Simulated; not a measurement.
# Charge state +1 of O_i (6-fold void) in HfO2 (P2_1/c)

How does the lattice of HfO2 (P2_1/c) respond to O_i (6-fold void) at charge +1, and which states lie at the filling edge? The model is a cell of 96 host atoms with 1 O put in.

Main program and level: unnamed code; plane-wave PAW DFT, r2SCAN; relaxation and single points of a defect supercell at fixed charge in a uniform background.

## Step 1: Starting point

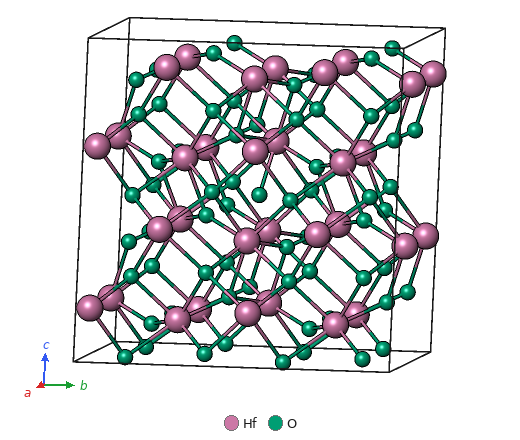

The cell as given, slightly off an axis (hafnium pink, oxygen teal). Bonds to atoms that aren't drawn are left out.

The cell holds 97 atoms: 32 Hf and 65 O. Its edges and angles: a = 10.229 Å, b = 10.363 Å, c = 10.593 Å, α = 90.0°, β = 99.5°, γ = 90.0°. It derives from HfO2 (space group P2_1/c). Nearest the centre at fractional (0.435, 0.235, 0.483): O97 at 0.00 Å, O11 at 2.00 Å, Hf15 at 2.02 Å, O19 at 2.02 Å, O60 at 2.04 Å, O22 at 2.13 Å, O69 at 2.21 Å, O5 at 2.58 Å. The cell carries charge +1.

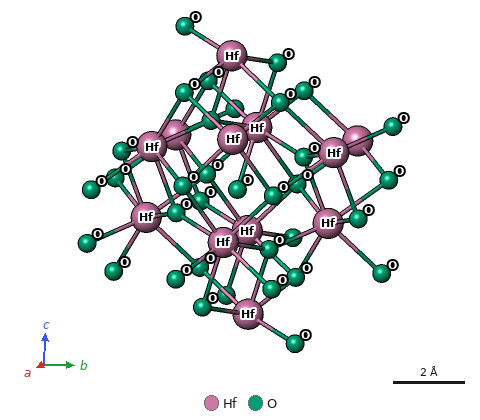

The atoms within 5 Å of the centre.

Known beforehand: the electronic dielectric constant, principal values (4.69, 5.07, 5.10), and the static one, principal values (14.94, 18.84, 20.97), from a response run on this crystal (DFPT, PBEsol) at that run's own cell.

The cell's shortest repeat is 10.2 Å.

Spin is on, and the cell's moment is fixed at 1 μB.

## Step 2: Relaxing the atoms, r2SCAN

Each atom starts 0.05 Å or so off its site in a random direction. Forces are taken at one point at (¼, ¼, ¼). The cell holds 1 electron fewer than the neutral one, with a uniform background that keeps it neutral on the whole. The electron count is odd, so at least one spin is unpaired; this run locks the moment at 1 μB.

qp1_M1.relax/input.yaml reads:

```yaml
crystal:
  lattice:
    - [5.1147261, 0.0, 0.00439019]
    - [0.0, 5.18131446, 0.0]
    - [-0.87521973, 0.0, 5.22383692]
  atoms:
    - { symbol: Hf, position: [0.27617736, 0.45817268, 0.70826145] }
    - { symbol: Hf, position: [0.72382264, 0.95817268, 0.79173855] }
    - { symbol: Hf, position: [0.72382264, 0.54182732, 0.29173855] }
    - { symbol: Hf, position: [0.27617736, 0.04182732, 0.20826145] }
    - { symbol: O, position: [0.44799702, 0.74237159, 0.97842199] }
    - { symbol: O, position: [0.55200298, 0.24237159, 0.52157801] }
    - { symbol: O, position: [0.55200298, 0.25762841, 0.02157801] }
    - { symbol: O, position: [0.44799702, 0.75762841, 0.47842199] }
    - { symbol: O, position: [0.06994267, 0.3334755, 0.34426316] }
    - { symbol: O, position: [0.93005733, 0.8334755, 0.15573684] }
    - { symbol: O, position: [0.93005733, 0.6665245, 0.65573684] }
    - { symbol: O, position: [0.06994267, 0.1665245, 0.84426316] }
  supercell: [2, 2, 2]
  defects:
    - { interstitial: { symbol: O, position: [0.434648, 0.235182, 0.483403] } }
total_charge: 1
basis:
  ecutwfc: 500
  xc_grid: 2
hamiltonian:
  xc: r2scan
  pseudopotentials: { kind: paw, paw: { folder: soft_1 } }
kpoints:
  mp_grid: { grid: [1, 1, 1], shift: [0.25, 0.25, 0.25] }
magnetization:
  spin_polarized: true
  initial_magnetization: 1
  spin_locking: { lock_magnetization: hard }
scf:
  occupations: { method: fixed }
  max_iter: 100
output:
  forces: true
  charged_corrections:
    epsilon: [[5.04, 0.0, 0.14], [0.0, 5.07, 0.0], [0.14, 0.0, 4.75]]
    static_epsilon: [[20.65, 0.0, 1.35], [0.0, 18.84, 0.0], [1.35, 0.0, 15.26]]
relax:
  f_tol: 0.02
  max_steps: 80
  random_displacement: { amplitude: 0.05, seed: 5901 }
checkpoint:
  write: "../qp1_M1.relax.run"
  compress: false
  write_wavefunctions: true
  write_every: 100000
```

Started as:

```console
> dft run input.yaml --threads 5 --pin off --max-ram 37683MiB --backend cuda --events-out ev --progress --plain --runs-dir out
```

Numbers of over 12 decimals in the logs are rounded to 6 here.

The log of the run:

```text
[... repeated set-up lines and file paths are left out, and long positions are rounded to six places ...]
Warning: This run holds its total moment fixed (magnetization.spin_locking.lock_magnetization: hard) and mixes its density by anderson or broyden (scf.mixing.algorithm, typed or taken by auto). [...]
Engine: dft, x86_64-unknown-linux-gnu
Pseudopotentials: kind: paw
Pseudopotential: Hf, paw, valence charge 26, recommended cutoff 500 eV (meta_gga), soft_1/Hf.paw
Pseudopotential: O, paw, valence charge 6, recommended cutoff 500 eV (meta_gga), soft_1/O.paw
Functional definition: r2SCAN
  parameter k0 = 0.174
  parameter k1 = 0.065
  parameter a1 = 4.9479
  exchange = r2scan_x(k0 = k0, k1 = k1, a1 = a1)
  correlation = r2scan_c
device memory: the entry about to start is reckoned to put 11.6 GiB on a device that reports 66.8 GiB free
GPU FFT provider: cuFFT
GPU libraries: cuBLAS 13.8.2, cuFFT 12.4.0, cuSOLVER 12.3.4
Crystal: 97 atoms, lattice volume = 1107.655 Å³
Basis set: ecut = 500 eV, 28081 PW (Γ), exchange–correlation on 150×160×160 points (8 copies of the dense FFT grid, shifted against one another)
Bands: 734, of which v1, the nominal top of the filled ones, is band 611 counted from 1 (610 counted from 0)
Symmetry: 1 space group operations
k-points: 1
Non-local potential: Hf, projectors of the file, l = 0: 3, l = 1: 2, l = 2: 2, l = 3: 3
Non-local potential: O, projectors of the file, l = 0: 2, l = 1: 2, l = 2: 1
PAW form: soft (Blöchl's): semilocal exchange-correlation on the pseudo side does not see the compensation charge
PAW frozen core: Hf, regenerated for the run's functional (the file was generated under x = pbe(κ = 0.804, μ = 0.219515), c = pbe(β = 0.066725))
PAW frozen core: O, regenerated for the run's functional (the file was generated under x = pbe(κ = 0.804, μ = 0.219515), c = pbe(β = 0.066725))
PAW one-centre angular grid: Hf, 974 points (default); XC on 224 Gauss nodes
PAW one-centre angular grid: O, 302 points (default); XC on 160 Gauss nodes
Initial density: superposition of atomic densities (chi_scale 0.1, normalization cell, long waves kept (reshape's long-wave potential 0.33 eV rms))
Starting moments: Σ|m| = 1 μB on 97 of 97 sites
Initial wavefunctions: pseudopotential atomic-orbital guess
GPU buffer pool allocated for 480000 grid points (all kernels)
GPU transforms: local potential: pruned to the plane-wave sphere, on 75×75×80; band sums: pruned to the plane-wave sphere, on 75×80×80
Functional: x = r2scan, c = r2scan; τ floored in thin density (d = 2e-4 eV/Å³)
SCF iter   1: F=—  HF=-540663.617436 eV  |F-HF|=—  |Δ(HF+E_count)|=         —  Δρ=5.64e-2 (↑5.53e-2 ↓5.64e-2)  dr2=1.76e2  dr2_τ=1.84e0  dr2_m=2.17e-2  M=1.000 μB ∫|m|=1.023 μB  β_m=1.20  ethr=3.10e-3  ⟨swp⟩=4.0  Hψ=3968  notcnv=0  defer=232
preconditioner: auto → Resta (q_TF=auto, 2.773 Å⁻¹)  ε∞=4.6  [insulator: Δε(μ)=0.108 eV  Ē_g=20.131 eV  n_scr=414 (ndim 8)  ℏωp=38.0 eV  f_vac=0.008  ε∞_Penn≈4.6]
spin=Collinear: Resta preconditioning applied to the charge; magnetization (m = ρ↑ − ρ↓) channel mixes plain (no charge-response kernel on spin).
SCF iter   2: F=—  HF=-540646.233527 eV  |F-HF|=—  |Δ(HF+E_count)|=    1.74e1  Δρ=3.47e-2 (↑3.47e-2 ↓3.47e-2)  dr2=4.26e1  dr2_τ=9.42e-1  dr2_m=2.40e-1  M=1.000 μB ∫|m|=1.145 μB  β_m=1.20  ethr=3.10e-3  ⟨swp⟩=4.0  Hψ=2612  notcnv=0  defer=239  κ⁻¹=1.0e0(r=1)
SCF iter   3: F=—  HF=-540643.474606 eV  |F-HF|=—  |Δ(HF+E_count)|=    2.76e0  Δρ=2.37e-2 (↑2.37e-2 ↓2.35e-2)  dr2=2.09e1  dr2_τ=3.03e-1  dr2_m=2.55e-2  M=1.000 μB ∫|m|=1.176 μB  β_m=1.20  ethr=3.10e-3  ⟨swp⟩=3.0  Hψ=2605  notcnv=0  defer=240  κ⁻¹=6.1e-2(r=2)
SCF iter   4: F=—  HF=-540641.174702 eV  |F-HF|=—  |Δ(HF+E_count)|=    2.30e0  Δρ=9.85e-3 (↑9.85e-3 ↓9.61e-3)  dr2=4.06e0  dr2_τ=7.23e-2  dr2_m=3.48e-2  M=1.000 μB ∫|m|=1.460 μB  β_m=1.20  ethr=1.71e-3  ⟨swp⟩=2.5  Hψ=2603  notcnv=0  defer=241  κ⁻¹=1.4e-2(r=3)
SCF iter   5: F=—  HF=-540641.130074 eV  |F-HF|=—  |Δ(HF+E_count)|=   4.46e-2  Δρ=5.28e-3 (↑5.28e-3 ↓5.07e-3)  dr2=7.20e-1  dr2_τ=1.44e-2  dr2_m=2.16e-2  M=1.000 μB ∫|m|=1.824 μB  β_m=1.20  ethr=3.33e-4  ⟨swp⟩=3.0  Hψ=2460  notcnv=0  defer=243  κ⁻¹=2.3e-3(r=4)
SCF iter   6: F=—  HF=-540641.382954 eV  |F-HF|=—  |Δ(HF+E_count)|=   2.53e-1  Δρ=3.85e-3 (↑3.85e-3 ↓3.63e-3)  dr2=3.58e-1  dr2_τ=6.53e-3  dr2_m=6.19e-3  M=1.000 μB ∫|m|=2.040 μB  β_m=1.20  ethr=5.89e-5  ⟨swp⟩=3.0  Hψ=2602  notcnv=0  defer=243  κ⁻¹=4.7e-4(r=5)
SCF iter   7: F=—  HF=-540641.568246 eV  |F-HF|=—  |Δ(HF+E_count)|=   1.85e-1  Δρ=2.00e-3 (↑1.94e-3 ↓2.00e-3)  dr2=1.09e-1  dr2_τ=1.42e-3  dr2_m=5.97e-3  M=1.000 μB ∫|m|=2.247 μB  β_m=1.20  ethr=2.93e-5  ⟨swp⟩=4.0  Hψ=2461  notcnv=0  defer=243  κ⁻¹=1.2e-4(r=6)
SCF iter   8: F=—  HF=-540641.599515 eV  |F-HF|=—  |Δ(HF+E_count)|=   3.13e-2  Δρ=8.89e-4 (↑6.84e-4 ↓8.89e-4)  dr2=1.48e-2  dr2_τ=2.84e-4  dr2_m=2.08e-3  M=1.000 μB ∫|m|=2.237 μB  β_m=1.20  ethr=8.90e-6  ⟨swp⟩=3.0  Hψ=2202  notcnv=0  defer=243  κ⁻¹=1.1e-4(r=7)
SCF iter   9: F=—  HF=-540641.587235 eV  |F-HF|=—  |Δ(HF+E_count)|=   1.23e-2  Δρ=4.67e-4 (↑4.24e-4 ↓4.67e-4)  dr2=5.60e-3  dr2_τ=1.29e-4  dr2_m=1.35e-4  M=1.000 μB ∫|m|=2.232 μB  β_m=1.20  ethr=1.21e-6  ⟨swp⟩=3.0  Hψ=2400  notcnv=0  defer=243  κ⁻¹=2.3e-5(r=8)
SCF iter  10: F=—  HF=-540641.600361 eV  |F-HF|=—  |Δ(HF+E_count)|=   1.31e-2  Δρ=2.66e-4 (↑2.66e-4 ↓2.63e-4)  dr2=1.70e-3  dr2_τ=5.04e-5  dr2_m=4.10e-5  M=1.000 μB ∫|m|=2.224 μB  β_m=1.20  ethr=4.58e-7  ⟨swp⟩=2.0  Hψ=2574  notcnv=0  defer=242  κ⁻¹=4.0e-5(r=8)
SCF iter  11: F=—  HF=-540641.603069 eV  |F-HF|=—  |Δ(HF+E_count)|=   2.71e-3  Δρ=1.81e-4 (↑1.79e-4 ↓1.81e-4)  dr2=8.03e-4  dr2_τ=2.03e-5  dr2_m=4.98e-6  M=1.000 μB ∫|m|=2.218 μB  β_m=1.20  ethr=1.39e-7  ⟨swp⟩=2.0  Hψ=2454  notcnv=0  defer=243  κ⁻¹=1.6e-5(r=8)
SCF iter  12: F=—  HF=-540641.603945 eV  |F-HF|=—  |Δ(HF+E_count)|=   8.75e-4  Δρ=8.77e-5 (↑8.45e-5 ↓8.77e-5)  dr2=2.10e-4  dr2_τ=3.39e-6  dr2_m=6.26e-6  M=1.000 μB ∫|m|=2.216 μB  β_m=1.20  ethr=6.58e-8  ⟨swp⟩=2.0  Hψ=2454  notcnv=0  defer=243  κ⁻¹=1.5e-5(r=8)
SCF iter  13: F=—  HF=-540641.603970 eV  |F-HF|=—  |Δ(HF+E_count)|=   2.55e-5  Δρ=4.35e-5 (↑4.35e-5 ↓4.24e-5)  dr2=5.87e-5  dr2_τ=8.26e-7  dr2_m=1.34e-6  M=1.000 μB ∫|m|=2.216 μB  β_m=1.20  ethr=1.72e-8  ⟨swp⟩=2.0  Hψ=2193  notcnv=0  defer=243  κ⁻¹=8.7e-5(r=8)
SCF iter  14: F=—  HF=-540641.604038 eV  |F-HF|=—  |Δ(HF+E_count)|=   6.79e-5  Δρ=2.15e-5 (↑1.97e-5 ↓2.15e-5)  dr2=9.16e-6  dr2_τ=2.14e-7  dr2_m=7.60e-7  M=1.000 μB ∫|m|=2.216 μB  β_m=1.20  ethr=8.19e-10  ⟨swp⟩=3.0  Hψ=5018  notcnv=0  κ⁻¹=2.2e-5(r=8)
[...]
SCF iter   4: F=—  HF=-540646.410418 eV  |F-HF|=—  |Δ(HF+E_count)|=   1.95e-6  Δρ=1.89e-5 (↑1.85e-5 ↓1.89e-5)  dr2=6.56e-6  dr2_τ=1.35e-7  dr2_m=1.20e-7  M=1.000 μB ∫|m|=1.186 μB  β_m=1.20  ethr=4.40e-9  ⟨swp⟩=2.0  Hψ=2439  notcnv=0  defer=238  κ⁻¹=2.0e-3(r=3)
SCF iter   5: F=—  HF=-540646.410420 eV  |F-HF|=—  |Δ(HF+E_count)|=   1.64e-6  Δρ=1.23e-5 (↑1.23e-5 ↓1.23e-5)  dr2=3.42e-6  dr2_τ=4.95e-8  dr2_m=4.62e-9  M=1.000 μB ∫|m|=1.186 μB  β_m=1.20  ethr=5.37e-10  ⟨swp⟩=2.0  Hψ=2004  notcnv=0  defer=238  κ⁻¹=6.1e-4(r=4)
SCF iter   6: F=—  HF=-540646.410420 eV  |F-HF|=—  |Δ(HF+E_count)|=   7.48e-7  Δρ=5.47e-6 (↑3.74e-6 ↓5.47e-6)  dr2=6.06e-7  dr2_τ=1.61e-8  dr2_m=5.48e-8  M=1.000 μB ∫|m|=1.186 μB  β_m=1.20  ethr=2.80e-10  ⟨swp⟩=2.0  Hψ=2385  notcnv=0  defer=238  κ⁻¹=2.3e-4(r=5)
SCF iter   7: F=—  HF=-540646.410421 eV  |F-HF|=—  |Δ(HF+E_count)|=   4.28e-8  Δρ=3.05e-6 (↑2.20e-6 ↓3.05e-6)  dr2=2.67e-7  dr2_τ=3.39e-9  dr2_m=6.31e-9  M=1.000 μB ∫|m|=1.186 μB  β_m=1.20  ethr=4.96e-11  ⟨swp⟩=2.0  Hψ=2193  notcnv=0  defer=238  κ⁻¹=9.7e-5(r=6)
SCF iter   8: F=—  HF=-540646.410421 eV  |F-HF|=—  |Δ(HF+E_count)|=   3.38e-9  Δρ=1.72e-6 (↑1.57e-6 ↓1.72e-6)  dr2=4.67e-8  dr2_τ=1.23e-9  dr2_m=1.74e-9  M=1.000 μB ∫|m|=1.186 μB  β_m=1.20  ethr=8.19e-12  ⟨swp⟩=3.0  Hψ=5138  notcnv=0  κ⁻¹=1.2e-5(r=7)
SCF iter   9: F=-540646.410421 eV  HF=-540646.410421 eV  |F-HF|=1.68e-8  |Δ(HF+E_count)|=   2.32e-8  Δρ=1.19e-6 (↑1.19e-6 ↓1.19e-6)  dr2=2.33e-8  dr2_τ=4.52e-10  dr2_m=4.91e-11  M=1.000 μB ∫|m|=1.186 μB  ethr=3.82e-12  ⟨swp⟩=3.0  Hψ=3860  notcnv=0
SCF 22 converged in 9 iterations: F = -540646.410421 eV  dr2 = 2.33e-8
relax step  22: F+E_penalty+E_count = -540646.41042057 eV  Δ(F+E_penalty+E_count) = -2.652e-4 eV  max|allowed force component| = 3.554e-3 eV/Å  Δτ_max = 0.0034 Å  (9 SCF iters, accepted)
NSCF: frozen V_eff on 1 k-points
the band table was solved once a step of the walk had ended and its energy, with any forces and stress, was formed, with the checks that follow a solve (5983 applications of the Hamiltonian). They found nothing against the state; [...]
iter 1 solved again at ethr=1.92e-12 eV; its pass at ethr=3.10e-3 eV (dr2=2.34e-8 eV) is discarded
SCF iter   1: F=—  HF=-540646.410421 eV  |F-HF|=—  |Δ(HF+E_count)|=         —  Δρ=1.19e-6 (↑1.18e-6 ↓1.19e-6)  dr2=2.33e-8  dr2_τ=4.52e-10  dr2_m=4.92e-11  M=1.000 μB ∫|m|=1.186 μB  β_m=1.20  ethr=1.92e-12  ⟨swp⟩=2.0  Hψ=5299  notcnv=0
SCF iter   2: F=-540646.410421 eV  HF=-540646.410421 eV  |F-HF|=9.55e-9  |Δ(HF+E_count)|=   9.31e-9  Δρ=9.20e-7 (↑9.20e-7 ↓9.20e-7)  dr2=1.51e-8  dr2_τ=2.61e-10  dr2_m=7.02e-12  M=1.000 μB ∫|m|=1.186 μB  ethr=1.90e-12  ⟨swp⟩=3.0  Hψ=2757  notcnv=0
SCF 23 converged in 2 iterations: F = -540646.410421 eV  dr2 = 1.51e-8
NSCF: frozen V_eff on 1 k-points
the band table was solved once a step of the walk had ended and its energy, with any forces and stress, was formed, with the checks that follow a solve (4551 applications of the Hamiltonian). They found nothing against the state; [...]
SCF converged after 2 iterations
Stability not checked: this state was not tested for a lower state beside it, because the mixer in use, unlike msr1, does not test its closes by its own steps (another_mixer; see scf.mixing.algorithm and scf.lower_state_search)
Magnetization: 1.0000 μB (611.0000 up, 610.0000 down)
Absolute magnetization: 1.1873 μB (∫|ρ↑−ρ↓|, with the PAW one-centre terms)
Spin contamination: 0.0062 ħ² per cell (⟨S²⟩ above its minimum at these occupations)
Per-site moments (μB) at R_I (Å): [(-0.0001585, 0.844309), (-0.00490705, 0.847078), (0.00100602, 0.842926), [... 94 left out ...]
Free energy (F): -540646.410421 eV
Harris-Foulkes:  -540646.410421 eV  (|F-HF|=9.55e-9)
Internal energy: -540646.410421 eV  (E = F + TS)
E sigma→0 (E₀):  -540646.410421 eV
Fermi energy:    12.588864 (↑ 12.588864, ↓ 12.588041) eV
--- Per-component energies (eV) ---
  E_band       = -2158.104531
  E_kinetic    = 24011.228056
  E_local      = -236148.025372  (includes V_loc(G=0)·N_el)
  E_nonlocal   = 5322.364253
  E_hartree    = 112263.707337
  E_xc         = -12692.009952
  E_vxc        = -15633.453796  (∫ρ·V_xc dr)
  E_paw        = -257861.913748  (= ΣΔE_a)
  E_vpaw       = -5103.592797  (= ΣTr[D̂ρ^β])
  E_aug_tail   = 0.020432  (compensation charges beyond the density's cutoff)
  E_vtau       = 865.939544  (kinetic-family band-sum trace: ∫τ·v_τ [+ j·A + Jᵃ·Aᵃ] dr)
  E_ewald      = -175549.994987
  E_core_change = 8.213559  (= ΣΔE_core)
  E_smearing   = -0.000000  (= −TS)
  E_closure    = -0.000000  (closes the sum)
  E_deformation_potential = 22.278722  (in the stress; not in F)
  Σ components = -540646.410421   (vs F -540646.410421, Δ=0.00e0)
--- Forces (eV/Å), atoms counted from 1 ---
  atom   1  Hf     0.00209661    -0.00091675     0.00138152
  atom   2  Hf     0.00279010    -0.00164457    -0.00254980
  [... 2 atoms left out ...]
  atom   5  O     -0.00061909     0.00263403     0.00071644
  [... 5 atoms left out ...]
  atom  11  O     -0.00049197     0.00027213     0.00006325
  [... 3 atoms left out ...]
  atom  15  Hf     0.00191048    -0.00022309    -0.00063116
  [... 3 atoms left out ...]
  atom  19  O      0.00100822     0.00059592    -0.00227990
  [... 2 atoms left out ...]
  atom  22  O     -0.00146963    -0.00022785     0.00175952
  [... 26 atoms left out ...]
  atom  49  Hf    -0.00068602     0.00064713    -0.00016417
  [... 10 atoms left out ...]
  atom  60  O     -0.00100604     0.00220672     0.00151693
  [... 8 atoms left out ...]
  atom  69  O     -0.00120538    -0.00096385    -0.00230636
  [... 27 atoms left out ...]
  atom  97  O      0.00061045    -0.00183286    -0.00081137
  max |Σ_I F_I| component: 3.99e-3 eV/Å
--- Charged-cell corrections in eV (Makov–Payne, q = +1.000 e, ε = [[20.650, 0.000, 1.350], [0.000, 18.840, 0.000], [1.350, 0.000, 15.260]]) ---
  F (periodic)     = -540646.410421  (uncorrected; the corrections below are reported, never added to it)
  E_corr1          = +0.108513  (monopole, q²α_M/2ε̄L, of the cell on which ε is isotropic)
  F Makov-Payne    = -540646.301907  (F + E_corr1; no measured alignment; for a localised charge, not one spread in a band: unchecked)
  no potential alignment in this run, which stands beside a crystal: run the host's input off dft write-host-input, and read the two finished runs by dft place-levels (neither reads a slab, a wire or a sheet, whose cell leaves a vacuum)
--- Band table (eV) ---
  k-point 0 ↑: bands = ["-49.5564", "-49.5217", "-49.4671", "-49.3405", [... 726 left out ...] "21.9289", "21.9560", "21.9757", "21.9954"]
  k-point 0 ↓: bands = ["-49.5625", "-49.5244", "-49.4661", "-49.3430", [... 726 left out ...] "21.9367", "21.9651", "21.9789", "21.9993"]
--- Relaxed structure (22 steps of the walk, 19 accepted, 0 SCFs on fresh bases) ---
  F+E_penalty+E_count = -540646.41042057 eV   max|allowed force component| = 3.554e-3 eV/Å
  atoms:
    - { symbol: Hf, position: [0.139684, 0.228503, 0.355616] }
    - { symbol: Hf, position: [0.352073, 0.490165, 0.403718] }
    [... 2 atoms left out ...]
    - { symbol: O, position: [0.219772, 0.372513, 0.493617] }
    [... 5 atoms left out ...]
    - { symbol: O, position: [0.486566, 0.363771, 0.310244] }
    [... 3 atoms left out ...]
    - { symbol: Hf, position: [0.358813, 0.268619, 0.648214] }
    [... 3 atoms left out ...]
    - { symbol: O, position: [0.275938, 0.128153, 0.510585] }
    [... 2 atoms left out ...]
    - { symbol: O, position: [0.460756, 0.426410, 0.587876] }
    [... 26 atoms left out ...]
    - { symbol: Hf, position: [0.647497, 0.222524, 0.356185] }
    [... 10 atoms left out ...]
    - { symbol: O, position: [0.543050, 0.069821, 0.417048] }
    [... 8 atoms left out ...]
    - { symbol: O, position: [0.534224, 0.168623, 0.669188] }
    [... 27 atoms left out ...]
    - { symbol: O, position: [0.451374, 0.294488, 0.413310] }
```

Wall time 85 s (1 × NVIDIA H100 80GB HBM3 with 5 threads of AMD EPYC 7R13 (Zen 3), shared host); peak memory 4.3 GiB; 2.6 min of CPU time.

(Part 1 of 2 ends here.)

[Logs are printed without paths, hosts, clocks, repeated set-up lines and the standing remarks that a program may print on its own settings, such as how far it seeks lower states.]

[Hosts, paths, dates, database ids (printed as entryN), source tags and the programs' standing remarks are cut or masked in the printed files.]

[A defect's name tells the site on which it was built; relaxed atoms can leave that site.]

[For some hosts the program warned that the k-mesh of the response run may be too coarse for force constants and the static dielectric constant; such warnings are not shown here.]
